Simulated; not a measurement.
# How the atoms of Mg₂Si vibrate

Mg₂Si (space group Fm3̄m, No. 225). Drawn are two of the zone-centre modes. The arrows give direction and relative size of each atom's displacement. Modes computed with RPBE by linear response (a plane-wave cutoff of 420 eV and 10 × 10 × 10 k-points), at the computed lattice constants.

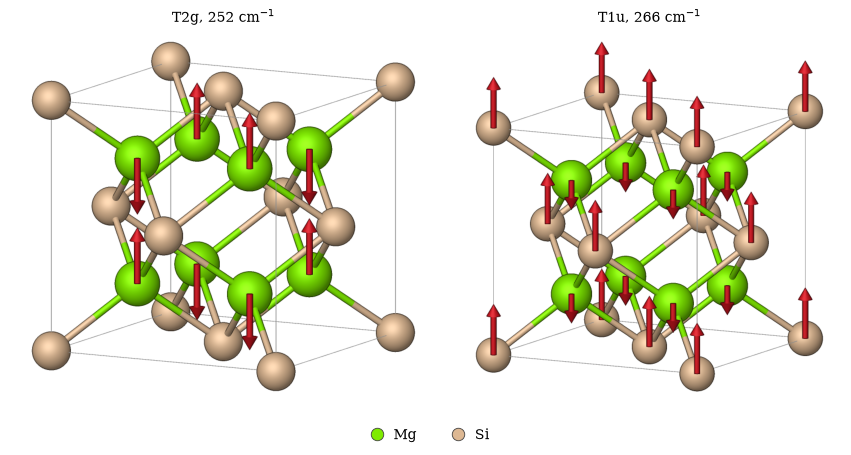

The T2g mode at 252 cm⁻¹ is threefold, so the motion can also point elsewhere; in it the Si atom stays at rest and the Mg atoms move. It absorbs no infrared light. The T1u mode at 266 cm⁻¹ is threefold, so the motion can also point elsewhere; in it Si has 63 % of the kinetic energy. It absorbs infrared light. The electric field that a polar vibration sets up near the zone centre splits off a longitudinal mode at a higher frequency, which isn't drawn here.

Measured cost: 39 s on 4 threads of Arm Neoverse V1, shared host (DFPT phonons, RPBE, Mg2Si, 3 atoms, k-mesh 10×10×10, cutoff 420 eV).
